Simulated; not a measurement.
# Relaxation around Be on the B site in BP

Be on the B site in BP, a crystal with space group F4̄3m: neutral, in a supercell of 54 atoms whose total spin moment was set to 1 μB. The atoms were relaxed with r²SCAN.

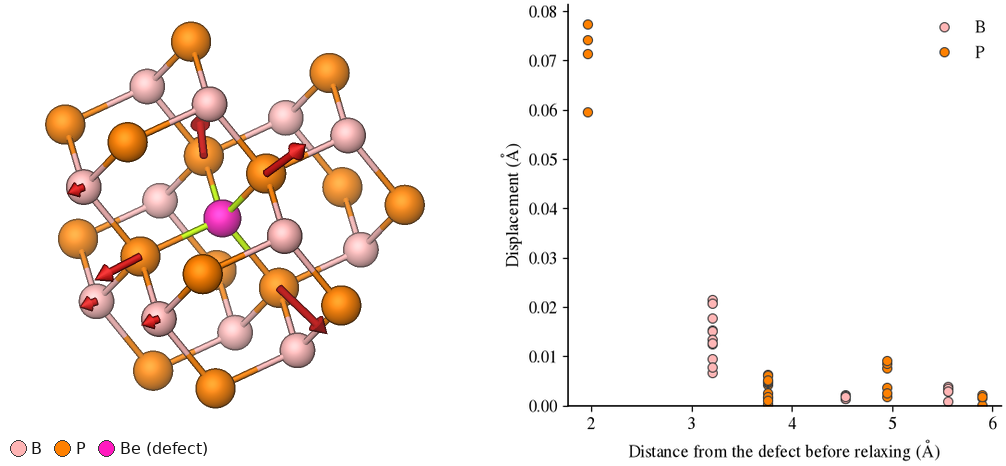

Left: the surroundings of the defect before relaxing, with arrows 19 times as long as the displacements. Right: how far each other atom moves.

The nearest neighbours of the Be atom are four P. Their distance from it grows from 1.96 to 2.03 Å on average. The largest displacement of another atom is 0.08 Å; beyond 4.8 Å, half the shortest distance between a defect and its periodic image, no atom moves by more than 0.01 Å.

Measured cost: 11 min on 4 threads of Arm Neoverse V1, shared host (relaxation of atoms, r2SCAN, spin-polarised, BeB26P27, 54 atoms, k-mesh 2×2×2, cutoff 500 eV).
